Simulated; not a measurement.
# O_i in Ga₂O₃: formation energy and charge states

An O interstitial, placed in a void with 5 neighbours (O_i) in Ga₂O₃ (C2/m), in a supercell of 120 atoms. The total energies were computed with r²SCAN. Formation energies are given under Ga-rich conditions. Each straight piece belongs to one charge state, whose charge is the slope; dots mark the transition levels.

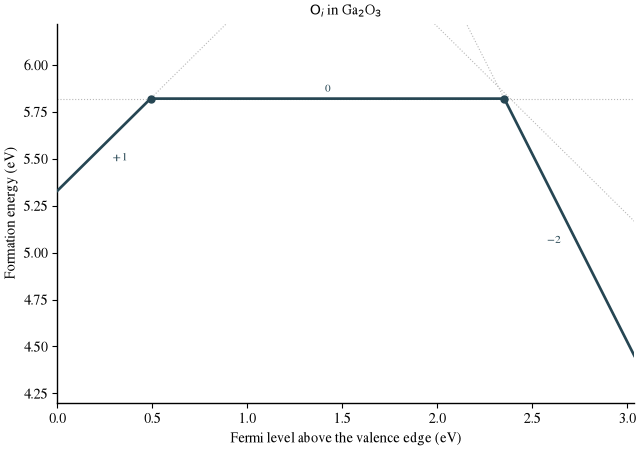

**Where is the level ε(0/−2)?** 2.35 eV above the valence edge, which is 0.68 eV below the conduction edge.

**Does it act as a donor or an acceptor when the Fermi level is in the middle of the gap?** Neither: it is neutral there.

Charge states from +1 to −2 were run. Only this site was run; in some charge states another one may be lower. Charged states carry corrections for the periodic images and the potential's zero, of up to 0.43 eV. The gap is 3.04 eV in r²SCAN, as a rule still less than the measured one. Each limit is set by that element alone; where another compound of these elements is stable, the true range is narrower.

Wall times in the study that this comes from, which may hold more runs than are used here, on shared hosts:

| run | level | formula | atoms | charge | k-mesh | cutoff | hardware | runs | wall time |
| --- | --- | --- | --- | --- | --- | --- | --- | --- | --- |
| cell relaxation | r2SCAN | Ga2O3 | 10 | 0 | 9×9×5 | 500 eV | 1 × NVIDIA GB200 (shared by up to 2 runs) with 32 threads of Arm Neoverse V2 | 1 | 6.5 s |
| relaxation of atoms | r2SCAN | Ga2O3 | 120 | 0 | 1×1×1 | 500 eV | 1 × NVIDIA GB200 (shared by up to 2 runs) with 32 threads of Arm Neoverse V2 | 2 | 3.9 to 4.9 s each |
| SCF | r2SCAN | Ga2O3 | 10 | 0 | 9×9×5 | 500 eV | 1 × NVIDIA GB200 (shared by up to 2 runs) with 32 threads of Arm Neoverse V2 | 1 | 1.6 s |
| SCF | r2SCAN | Ga2O3 | 120 | 0 | 1×1×1 | 500 eV | 1 × NVIDIA GB200 (shared by up to 2 runs) with 32 threads of Arm Neoverse V2 | 2 | 1.9 to 2.7 s each |
| relaxation of atoms | r2SCAN | Ga48O73 | 121 | -2 to 0 | 1×1×1 | 500 eV | 1 × NVIDIA GB200 (shared by up to 2 runs) with 32 threads of Arm Neoverse V2 | 2 | 12 to 23 s each |
| relaxation of atoms | r2SCAN, spin-polarised | Ga48O73 | 121 | -2 to +1 | 1×1×1 | 500 eV | 1 × NVIDIA GB200 (shared by up to 2 runs) with 32 threads of Arm Neoverse V2 | 4 | 22 to 49 s each |
| relaxation of atoms | r2SCAN | Ga2O3 | 20 | 0 | 1×3×2 | 500 eV | 1 × NVIDIA GB200 (shared by up to 2 runs) with 32 threads of Arm Neoverse V2 | 1 | 2.4 s |
| SCF, from a saved state | r2SCAN | Ga48O73 | 121 | -2 to 0 | 2×2×2 | 500 eV | 1 × NVIDIA GB200 (shared by up to 2 runs) with 32 threads of Arm Neoverse V2 | 2 | 7.3 to 7.5 s each |
| SCF and fields at the nuclei, from a saved state | r2SCAN, spin-polarised | Ga48O73 | 121 | -2 to +1 | 2×2×2 | 500 eV | 1 × NVIDIA GB200 (shared by up to 2 runs) with 32 threads of Arm Neoverse V2 | 4 | 18 to 19 s each |
| SCF and bands | r2SCAN | Ga2O3 | 20 | 0 | 2×6×4 | 500 eV | 1 × NVIDIA GB200 (shared by up to 2 runs) with 32 threads of Arm Neoverse V2 | 1 | 9.5 s |
| place-levels (post-processing) | r2SCAN | Ga48O73 | 121 | 0 | – | – | 32 threads of Arm Neoverse V2 | 1 | 0.47 s |

Each time is that of one step. Some steps read the files of earlier runs, which need not all be listed here.
